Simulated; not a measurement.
# EuAg4Sb2: Hubbard U from linear response

Wanted: U for Eu in EuAg4Sb2 without fitting to experiment, with its cost and its spread between recipes.

Calculated with an electronic-structure code; functionals named at each step; plane waves, U on orthogonalised atomic orbitals unless named otherwise, collinear spin, no spin–orbit coupling.

## Step 1: The starting structure

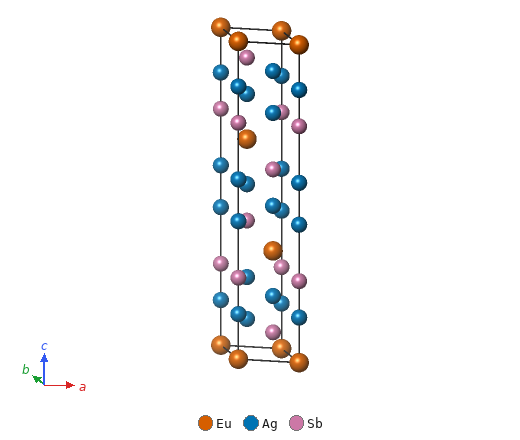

Start, viewed slightly off an axis; europium orange, silver blue, antimony pink. This picture shows the conventional cell, with its axes. Some periodic images of atoms are drawn too.

## Step 2: The magnetic state

The response depends on the magnetic state, so a state is chosen first, with a typed U.

One start converged, under PBE with U = 6.12 eV on Eu f, ortho-atomic projectors.

input.yaml

```yaml
crystal:
  lattice:
    - [2.36195, 1.363672468, 8.229666667]
    - [-2.36195, 1.363672468, 8.229666667]
    - [0.0, -2.727344937, 8.229666667]
  atoms:
    - { symbol: Eu, position: [0.0, 0.0, 0.0], spin: 7.0 }
    - { symbol: Ag, position: [0.14196, 0.14196, 0.14196] }
    - { symbol: Ag, position: [0.85804, 0.85804, 0.85804] }
    - { symbol: Ag, position: [0.43411, 0.43411, 0.43411] }
    - { symbol: Ag, position: [0.56589, 0.56589, 0.56589] }
    - { symbol: Sb, position: [0.25634, 0.25634, 0.25634] }
    - { symbol: Sb, position: [0.74366, 0.74366, 0.74366] }
magnetization:
  spin_polarized: true
kpoints:
  mp_grid: { grid: [8, 8, 8] }
hamiltonian:
  xc: pbe
  hubbard:
    sites: [{ species: Eu, l: f, u_eff: 6.12 }]
    projectors: ortho-atomic
scf:
  occupations: { method: fermi_dirac, width: 0.1 }
output:
  eigenvalues: true
```

Started as:

```
dft run input.yaml --threads 4 --pin off --max-ram 14336MiB --backend cpu --events-out ev --progress --plain --runs-dir out
```

Numbers of over 12 decimals in the logs are rounded to 6 here.

Output:

```text
basis.fft_grid_basis auto: the FFT boxes are laid along the combinations [[1, 0, -1], [0, 1, -1], [0, 0, 1]] of the cell's own vectors, 4.724, 4.724 and 8.670 Å long. The dense box has 32×32×60 points. Along the cell's own vectors, as sized, it would have 60×60×60, 3.52 times as many. Of the 12 symmetry operations that the crystal satisfies within crystal.symmetry.tolerance (time reversal apart; of a slab, those that [...]
Engine: dft, aarch64-unknown-linux-gnu
Pseudopotentials: kind: paw
Pseudopotential: Eu, paw, valence charge 17, recommended cutoff 420 eV (normal), Eu.paw
Pseudopotential: Ag, paw, valence charge 19, recommended cutoff 420 eV (normal), Ag.paw
Pseudopotential: Sb, paw, valence charge 15, recommended cutoff 420 eV (normal), Sb.paw
Functional definition: PBE
  parameter kappa = 0.804
  parameter beta = 0.066725
  exchange = pbe_x(kappa = kappa, mu = beta*pi^2/3)
  correlation = pbe_c(beta = beta)
Crystal: 7 atoms, lattice volume = 159.043 Å³
Basis set: ecut = 420 eV, 3105 PW (Γ), FFT grids on a1−a3, a2−a3, a3
Bands: 78, of which v1, the nominal top of the filled ones, is band 62 counted from 1 (61 counted from 0)
Symmetry: 12 space group operations
Space group: R-3m (ITA 166), of the structure as read, at distance tolerance 5.4e-5 Å
Magnetic group: BNS 166.97 (UNI 1327), of the structure as read, at distance tolerance 5.4e-5 Å
k-points: 65 of 512
Non-local potential: Eu, projectors of the file, l = 0: 3, l = 1: 2, l = 2: 2, l = 3: 3
Non-local potential: Ag, projectors of the file, l = 0: 3, l = 1: 2, l = 2: 2, l = 3: 1
[...]
Absolute magnetization: 7.2183 μB (∫|ρ↑−ρ↓|, with the PAW one-centre terms)
Spin contamination: 0.0525 ħ² per cell (⟨S²⟩ above its minimum at these occupations)
Per-site moments (μB) at R_I (Å): [(6.950997, 1.371324), (-0.00286561, 1.164870), (-0.00286561, 1.164870), (-0.00552348, 1.150808), (-0.00552348, 1.150808), (-0.019131, 1.150808), (-0.019131, 1.150808)]
Free energy (F): -52099.612518 eV
Harris-Foulkes:  -52099.612518 eV  (|F-HF|=9.82e-10)
Internal energy: -52099.575546 eV  (E = F + TS)
E sigma→0 (E₀):  -52099.594032 eV
Entropy (-TS):   -0.036972 eV (-5.282 meV/atom)
Fermi energy:    13.872988 eV
--- Per-component energies (eV) ---
  E_band       = -1416.548088
  E_kinetic    = 2875.729828
  E_local      = -16868.278599  (includes V_loc(G=0)·N_el)
  E_nonlocal   = 1529.380066
  E_hartree    = 7636.121014
  E_xc         = -1193.639552
  E_vxc        = -1335.340691  (∫ρ·V_xc dr)
  E_hubbard    = 0.152876  (on-site DFT+U / exact-exchange correction)
  E_vhub       = -21.008657  (the Hubbard potential's part of the band-sum identity)
  E_paw        = -31154.971383  (= ΣΔE_a)
  E_vpaw       = -2869.281050  (= ΣTr[D̂ρ^β])
  E_aug_tail   = 0.001267  (compensation charges beyond the density's cutoff)
  E_ewald      = -14924.071064
  E_smearing   = -0.036972  (= −TS)
  E_closure    = 0.000000  (closes the sum)
  Σ components = -52099.612518   (vs F -52099.612518, Δ=0.00e0)
--- Band table (eV; the first three rows and the last of 130) ---
  k-point 0 ↑: bands = [... 58 lower, 11.7680, 11.7969, 13.2469, 13.2469, 13.3452, 13.9258, 14.5413, 14.5413, ... 12 higher]
  k-point 1 ↑: bands = [... 58 lower, 11.7657, 11.7854, 12.4137, 13.0396, 13.1381, 13.7955, 13.9644, 14.7788, ... 12 higher]
  k-point 2 ↑: bands = [... 58 lower, 11.7589, 11.7605, 11.8106, 12.0708, 12.5761, 13.1264, 13.4899, 14.6367, ... 12 higher]
  k-point 64 ↓: bands = [... 58 lower, 14.3231, 14.8851, 16.2500, 16.2500, 16.6286, 17.3114, 17.3114, 17.5855, ... 12 higher]
Occupation matrices written to <dir>
[key lines of the parts left out:]
SCF converged after 16 iterations (8 of them in the search for the orbital order of the open f shells)
Magnetization: 7.0458 μB (65.0229 up, 57.9771 down)
```

Wall time 75 s (4 threads of Arm Neoverse V1, shared host); peak memory 1.5 GiB.

Spin moment in the sphere by atom:

| atom | spin moment in the sphere (μB) |
| --- | --- |
| Eu1 | 6.95 |
| Ag2 | 0.00 |
| Ag3 | 0.00 |
| Ag4 | -0.01 |
| Ag5 | -0.01 |
| Sb6 | -0.02 |
| Sb7 | -0.02 |

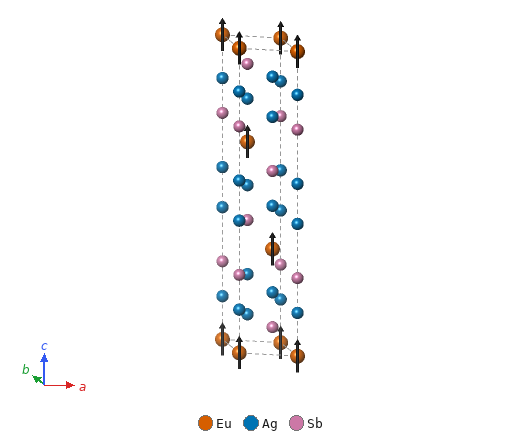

Spin moment in the sphere as arrows, the longest 6.95 μB. Up and down stand for the sign. Arrows give size and sign along the axis of quantisation, drawn up and down the page. Some periodic images of atoms are drawn too.

## Step 3: PBE

A run without U, to see what the plain functional makes of this start.

input.yaml, as its differences from that of step 2:

```diff
@@ -6,3 +6,3 @@
   atoms:
-    - { symbol: Eu, position: [0.0, 0.0, 0.0], spin: 7.0 }
+    - { symbol: Eu, position: [0.0, 0.0, 0.0], spin: 7.6 }
     - { symbol: Ag, position: [0.14196, 0.14196, 0.14196] }
@@ -19,5 +19,2 @@
   xc: pbe
-  hubbard:
-    sites: [{ species: Eu, l: f, u_eff: 6.12 }]
-    projectors: ortho-atomic
 scf:
```

Output:

```text
Warning: where an SCF of this run starts from atoms to list the orders of its open shells, Eu (site 0, from 0) starts with 6.32 μB on its 4f shell and 0.68 μB on its 5d shell, in the place of the 7.60 μB that the deck gives it: its open shells can hold no more by Hund's first rule. To start from spheres of the given moment, type scf.initial_density.shell_occupations: []
[...]
Crystal: 7 atoms, lattice volume = 159.043 Å³
Basis set: ecut = 420 eV, 3105 PW (Γ), FFT grids on a1−a3, a2−a3, a3
Bands: 79, of which v1, the nominal top of the filled ones, is band 62 counted from 1 (61 counted from 0)
Symmetry: 12 space group operations
[...]
k-points: 65 of 512
[...]
Starting moments: Σ|m| = 7.6 μB on 1 of 7 sites
[...]
SCF iter   1: F=—  HF=-52100.697977 eV  |F-HF|=—  |Δ(HF+E_count)|=         —  Δρ=3.86e-2 (↑3.86e-2 ↓3.04e-2)  dr2=1.05e1  dr2_m=4.35e-1  M=6.835 μB ∫|m|=7.079 μB  β_m=0.30  ethr=3.10e-3  ⟨swp⟩=6.2  Hψ=36478  notcnv=0  defer=16
[...]
SCF iter  13: F=-52099.932311 eV  HF=-52099.932311 eV  |F-HF|=2.35e-8  |Δ(HF+E_count)|=   2.40e-8  Δρ=3.24e-6 (↑3.24e-6 ↓6.35e-7)  dr2=2.57e-8  dr2_m=3.68e-9  M=6.893 μB ∫|m|=7.072 μB  ethr=7.31e-11  ⟨swp⟩=10.0  Hψ=42968  notcnv=0
SCF 1 converged in 13 iterations: F = -52099.932311 eV  dr2 = 2.57e-8
[...]
SCF converged after 13 iterations
Magnetization: 6.8935 μB (64.9467 up, 58.0533 down)
Absolute magnetization: 7.0761 μB (∫|ρ↑−ρ↓|, with the PAW one-centre terms)
[...]
Per-site moments (μB) at R_I (Å): [(6.787355, 1.371324), (-0.00171048, 1.164870), (-0.00171048, 1.164870), (-0.00468749, 1.150808), (-0.00468749, 1.150808), (-0.021179, 1.150808), (-0.021179, 1.150808)]
Free energy (F): -52099.932311 eV
[...]
Internal energy: -52099.840117 eV  (E = F + TS)
E sigma→0 (E₀):  -52099.886214 eV
Entropy (-TS):   -0.092194 eV (-13.171 meV/atom)
Fermi energy:    13.991783 eV
[...]
--- Band table (eV; the first three rows and the last of 130) ---
  k-point 0 ↑: bands = [... 58 lower, 13.5118, 13.5330, 13.5330, 13.5721, 13.9149, 13.9477, 14.6544, 14.6544, ... 13 higher]
  k-point 1 ↑: bands = [... 58 lower, 13.5171, 13.5362, 13.5370, 13.5831, 13.6427, 14.0768, 14.1092, 14.7506, ... 13 higher]
  k-point 2 ↑: bands = [... 58 lower, 13.5073, 13.5299, 13.5327, 13.5667, 13.5787, 13.6811, 13.7936, 14.5729, ... 13 higher]
  k-point 64 ↓: bands = [... 58 lower, 14.3296, 14.8731, 16.1244, 16.1244, 16.4556, 17.1985, 17.1985, 17.4602, ... 13 higher]
```

Run time: 41 s. Hardware: 4 threads; peak memory 1.3 GiB.

Numbers from this step:

| Item | Value |
| --- | --- |
| magnetization | 6.893 μB |
| final state | ferromagnetic |
| largest moment | 6.787 μB |

## Step 4: Another input

The input is changed on purpose, to see how the run answers a poor choice.

input.yaml, as its differences from that of step 3:

```diff
@@ -18,5 +18,6 @@
 hamiltonian:
-  xc: pbe
+  xc: gga
 scf:
   occupations: { method: fermi_dirac, width: 0.1 }
+  max_iter: 75
 output:
```

Output:

```text
Error: YAML parse error: error: line 19 column 7: hamiltonian.xc: unknown variant `gga`, expected one of `lda`, `lda-pw`, `pw92`, `pbe`, `pbesol`, `rpbe`, `revpbe`, `blyp`, `pbe0`, `revpbe0`, `b3lyp`, `b3lyp5`, `hse06`, `wpbeh`, `hiss`, `lc_wpbe`, `cam_b3lyp`, `hf`, `r2scan`, `r2scanh`, `r2scan0`, `r2scan50`
  --> <input>:19:7
   |
17 |   mp_grid: { grid: [8, 8, 8] }
18 | hamiltonian:
19 |   xc: gga
   |       ^ hamiltonian.xc: unknown variant `gga`, expected one of `lda`, `lda-pw`, `pw92`, `pbe`, `pbesol`, `rpbe`, `revpbe`, `blyp`, `pbe0`, `revpbe0`, `b3lyp`, `b3lyp5`, `hse06`, `wpbeh`, `hiss`, `lc_wpbe`, `cam_b3lyp`, `hf`, `r2scan`, `r2scanh`, `r2scan0`, `r2scan50`
20 | scf:
21 |   occupations: { method: fermi_dirac, width: 0.1 }
   |
```

Run time: 0.02 s. Hardware: 4 threads; peak memory 0.022 GiB.

The input was rejected at the start.

The program's message: “Error: YAML parse error: error: line 19 column 7: hamiltonian.xc: unknown variant `gga`, expected one of `lda`, `lda-pw`, `pw92`, `pbe`, `pbesol`, `rpbe`, `revpbe`, `blyp`, `pbe0`, `revpbe0`, `b3lyp`, …”

The change that led to it: hamiltonian.xc = "gga".

## Step 5: PBE, one cell

The cheapest recipe shifts the site in the one cell.

input.yaml, as its differences from that of step 4:

```diff
@@ -16,8 +16,10 @@
 kpoints:
-  mp_grid: { grid: [8, 8, 8] }
+  mp_grid: { grid: [7, 7, 7] }
 hamiltonian:
-  xc: gga
+  xc: pbe
+  hubbard:
+    sites: [{ species: Eu, l: f, u_eff: linear-response }]
+    projectors: ortho-atomic
 scf:
   occupations: { method: fermi_dirac, width: 0.1 }
-  max_iter: 75
 output:
```

Output:

```text
[...]
davidson cushion auto → off  (block headroom 13 ≥ Hubbard manifold empty extent 4; pin scf.eigensolver.cushion to override)
LR-U cycle 1: input U_eff = [0.000] eV
Crystal: 7 atoms, lattice volume = 159.043 Å³
Basis set: ecut = 420 eV, 3105 PW (Γ), FFT grids on a1−a3, a2−a3, a3
Bands: 79, of which v1, the nominal top of the filled ones, is band 62 counted from 1 (61 counted from 0)
Symmetry: 12 space group operations
[...]
k-points: 44 of 343
[...]
Starting moments: Σ|m| = 7.6 μB on 1 of 7 sites
[...]
SCF iter  14: F=—  HF=-52099.924145 eV  |F-HF|=—  |Δ(HF+E_count)|=   1.57e-3  Δρ=5.03e-4 (↑5.03e-4 ↓5.96e-5)  dr2=4.49e-4  dr2_m=9.15e-5  M=6.897 μB ∫|m|=7.073 μB  β_m=0.30  ethr=8.63e-7  ⟨swp⟩=3.0  Hψ=12687  notcnv=0  defer=1
[...]
spin-set hold released at iteration 14 (site moments contracting): the magnetisation degrees of freedom join the quasi-Newton model from the next iteration; the mixer history was flushed
SCF iter  15: F=—  HF=-52099.924991 eV  |F-HF|=—  |Δ(HF+E_count)|=   8.46e-4  Δρ=5.32e-4 (↑5.32e-4 ↓6.23e-5)  dr2=4.74e-4  dr2_m=1.04e-4  M=6.907 μB ∫|m|=7.084 μB  β_m=0.65  ethr=3.65e-7  ⟨swp⟩=3.5  Hψ=13265  notcnv=0  defer=1
[...]
SCF iter  25: F=-52099.925797 eV  HF=-52099.925797 eV  |F-HF|=7.28e-12  |Δ(HF+E_count)|=  7.28e-12  Δρ=1.54e-8 (↑1.54e-8 ↓1.20e-8)  dr2=1.01e-12  dr2_m=5.84e-14  M=6.902 μB ∫|m|=7.078 μB  ethr=2.54e-12 (applied; sched 1.00e-12)  ⟨swp⟩=2.0  Hψ=12441  notcnv=0
SCF 1 converged in 25 iterations: F = -52099.925797 eV  dr2 = 1.01e-12
[...]
Starting moments: Σ|m| = 7.6 μB on 1 of 7 sites; this step starts from the density that it was given
[...]
SCF 2 converged in 11 iterations: F = -52099.840654 eV  dr2 = 2.41e-12
LR-U cycle 1: largest |computed − input| of the U and V asked for = 6.7649 eV
LR-U result after 1 cycle(s), on one cell, whose images are shifted too, at d_alpha = 0.0125 eV:
  orbit [0]: n₀ = 6.8122, χ₀ = -0.5915 eV⁻¹, χ = -0.1183 eV⁻¹, U = 6.765 eV (written back: yes)
Signs of the perturbation — each orbit's converged response is one sign's alone; on orbit [0], the minus sign is not solved: the plus sign's trace and free energy read its response alike
[...]
spin-set hold released at iteration 10 (settled: charge residual and site-moment steps within their bounds): the magnetisation degrees of freedom join the quasi-Newton model from the next iteration; the mixer history was flushed
[...]
SCF 3 converged in 15 iterations: F = -52099.591783 eV  dr2 = 6.48e-8
SCF converged after 15 iterations
Magnetization: 7.0495 μB (65.0247 up, 57.9753 down)
Absolute magnetization: 7.2188 μB (∫|ρ↑−ρ↓|, with the PAW one-centre terms)
[...]
Per-site moments (μB) at R_I (Å): [(6.955749, 1.371324), (-0.00293061, 1.164870), (-0.00293061, 1.164870), (-0.0054544, 1.150808), (-0.0054544, 1.150808), (-0.018701, 1.150808), (-0.018701, 1.150808)]
Free energy (F): -52099.591783 eV
[...]
Internal energy: -52099.552975 eV  (E = F + TS)
E sigma→0 (E₀):  -52099.572379 eV
Entropy (-TS):   -0.038808 eV (-5.544 meV/atom)
Fermi energy:    13.887338 eV
[...]
--- Band table (eV; the first three rows and the last of 88) ---
  k-point 0 ↑: bands = [... 58 lower, 11.4968, 11.5233, 13.2489, 13.2489, 13.3106, 13.9265, 14.5335, 14.5335, ... 13 higher]
  k-point 1 ↑: bands = [... 58 lower, 11.4947, 11.5101, 12.2551, 12.8519, 13.0918, 13.7432, 13.8568, 14.7865, ... 13 higher]
  k-point 2 ↑: bands = [... 58 lower, 11.4832, 11.4929, 11.5274, 11.7690, 12.3401, 12.8596, 13.4201, 14.5974, ... 13 higher]
  k-point 43 ↓: bands = [... 58 lower, 15.0693, 15.4258, 15.7983, 16.5071, 16.9666, 17.1714, 17.3356, 18.1709, ... 13 higher]
Occupation matrices written to <dir>
```

The job ended after 99 s (4 threads; peak memory 1.5 GiB).

Bare and screened response, and U:

| site | electrons | χ₀ (1/eV) | χ (1/eV) | U (eV) |
| --- | --- | --- | --- | --- |
| Eu1 | 6.812 | -0.5915 | -0.1183 | 6.76 |

For Eu1 the on-site elements alone give 1/χ₀ − 1/χ = 6.76 eV, the inverses of the full matrices 6.76 eV, and the program reports 6.76 eV. The state, moments and gap printed next belong to the closing SCF at this U.

This step gave:

```
magnetization  : 7.049 μB
final state    : ferromagnetic
largest moment : 6.956 μB
```

U on Eu is 6.76 eV. All images of the site are shifted together here, so the value is not converged.

## Step 6: PBE, q-mesh 2×2×2

A mesh of wavevectors stands for a supercell in which the shifted site is farther from its images.

input.yaml, as its differences from that of step 5:

```diff
@@ -16,3 +16,3 @@
 kpoints:
-  mp_grid: { grid: [7, 7, 7] }
+  mp_grid: { grid: [8, 8, 8] }
 hamiltonian:
@@ -22,2 +22,3 @@
     projectors: ortho-atomic
+    lr: { qmesh: [2, 2, 2] }
 scf:
```

Output:

```text
[...]
LR-U cycle 1: input U_eff = [0.000] eV
Crystal: 7 atoms, lattice volume = 159.043 Å³
Basis set: ecut = 420 eV, 3105 PW (Γ), FFT grids on a1−a3, a2−a3, a3
Bands: 79, of which v1, the nominal top of the filled ones, is band 62 counted from 1 (61 counted from 0)
Symmetry: 12 space group operations
[...]
k-points: 65 of 512
[...]
Starting moments: Σ|m| = 7.6 μB on 1 of 7 sites
[...]
SCF iter  25: F=-52099.932311 eV  HF=-52099.932311 eV  |F-HF|=0.00e0  |Δ(HF+E_count)|=    0.00e0  Δρ=2.10e-8 (↑2.10e-8 ↓1.08e-8)  dr2=1.21e-12  dr2_m=1.00e-13  M=6.893 μB ∫|m|=7.072 μB  ethr=2.54e-12 (applied; sched 1.00e-12)  ⟨swp⟩=2.0  Hψ=18381  notcnv=0
SCF 1 converged in 25 iterations: F = -52099.932311 eV  dr2 = 1.21e-12
[...]
LR-U reference ψ shed before the perturbed-orbit SCFs — 0.48 GiB of wavefunction and exchange-operator storage released
NSCF: frozen V_eff on 65 k-points
[...]
DFPT response loops at q = (0, 0, -0.5) (fractional): preconditioner auto → Kerker (q_TF=auto, 2.614 Å⁻¹) (partly filled bands, converged f_vac=0.000); β = 1.00, the filter's whole step (`scf.mixing.beta` (0.30) is not read by the response loops under this deck's `scf.mixing.preconditioner`; to damp them name `kerker` or `kerker_dos`, under which they read `scf.mixing.beta`, and type it under 1.00, their step now; both keys bind the ground state too); Broyden in place of MSR1
[...]
LR-U cycle 1: largest |computed − input| of the U and V asked for = 7.2028 eV
LR-U result after 1 cycle(s), on the 2×2×2 q mesh at shift [0, 0, 0]:
[...]
q = [0.0000, 0.0000, 0.0000], weight 0.1250: sites [0] shifted on 65 pairs of k-points with 79 bands, 7 passes, the loops' stops and last bands leave some 3.8e-5 eV⁻¹ in χ
[...]
SCF 2 converged in 15 iterations: F = -52099.587313 eV  dr2 = 5.87e-8
SCF converged after 15 iterations
Magnetization: 7.0491 μB (65.0246 up, 57.9754 down)
Absolute magnetization: 7.2209 μB (∫|ρ↑−ρ↓|, with the PAW one-centre terms)
[...]
Per-site moments (μB) at R_I (Å): [(6.958393, 1.371324), (-0.00303454, 1.164870), (-0.00303454, 1.164870), (-0.00563803, 1.150808), (-0.00563803, 1.150808), (-0.018873, 1.150808), (-0.018873, 1.150808)]
Free energy (F): -52099.587313 eV
[...]
Internal energy: -52099.550614 eV  (E = F + TS)
E sigma→0 (E₀):  -52099.568963 eV
Entropy (-TS):   -0.036699 eV (-5.243 meV/atom)
Fermi energy:    13.870795 eV
[...]
--- Band table (eV; the first three rows and the last of 130) ---
  k-point 0 ↑: bands = [... 58 lower, 11.3089, 11.3330, 13.2494, 13.2494, 13.2905, 13.9273, 14.5284, 14.5284, ... 13 higher]
  k-point 1 ↑: bands = [... 58 lower, 11.3076, 11.3233, 12.3631, 13.0165, 13.1371, 13.7741, 13.9530, 14.7796, ... 13 higher]
  k-point 2 ↑: bands = [... 58 lower, 11.2970, 11.3094, 11.5089, 11.9047, 12.5627, 13.1019, 13.4771, 14.6391, ... 13 higher]
  k-point 64 ↓: bands = [... 58 lower, 14.3227, 14.8860, 16.2548, 16.2548, 16.6370, 17.3148, 17.3148, 17.5902, ... 13 higher]
Occupation matrices written to <dir>
```

The job ended after 16 min (4 threads; peak memory 6.1 GiB; 62 min of CPU time).

Site by site:

| site | electrons | χ₀ (1/eV) | χ (1/eV) | U (eV) |
| --- | --- | --- | --- | --- |
| Eu1 | 6.812 | -0.9984 | -0.1217 | 7.20 |

For Eu1 the on-site elements alone give 1/χ₀ − 1/χ = 7.21 eV, the inverses of the full matrices 7.17 eV, and the program reports 7.20 eV, after an interpolation towards a dense mesh that it makes on unshifted meshes and on single cells of several shells. The state, moments and gap printed next belong to the closing SCF at this U.

Read from the output:

| Item | Value |
| --- | --- |
| magnetization | 7.049 μB |
| final state | ferromagnetic |
| largest moment | 6.958 μB |

U on Eu is 7.20 eV here against 6.76 eV (+6 %) in the run that differs in the way the response is sampled and in its k-mesh (PBE, one cell), at 9.8 times its CPU time. Only one of the two values carries the program's interpolation, which is part of the difference.

[end of part 1 of 2]

[Logs and program files are shortened in this print: banners, set-up blocks, solver, clock and traceback lines can be left out without a mark of their own.]

[Logs are printed without paths, hosts, clocks, repeated set-up lines and the standing remarks that a program may print on its own settings, such as how far it seeks lower states.]

[Hosts, paths, dates, database ids (printed as entryN), source tags and the programs' standing remarks are cut or masked in the printed files.]

[Where a cell is said to come from a database of computed structures, the database is the Materials Project.]
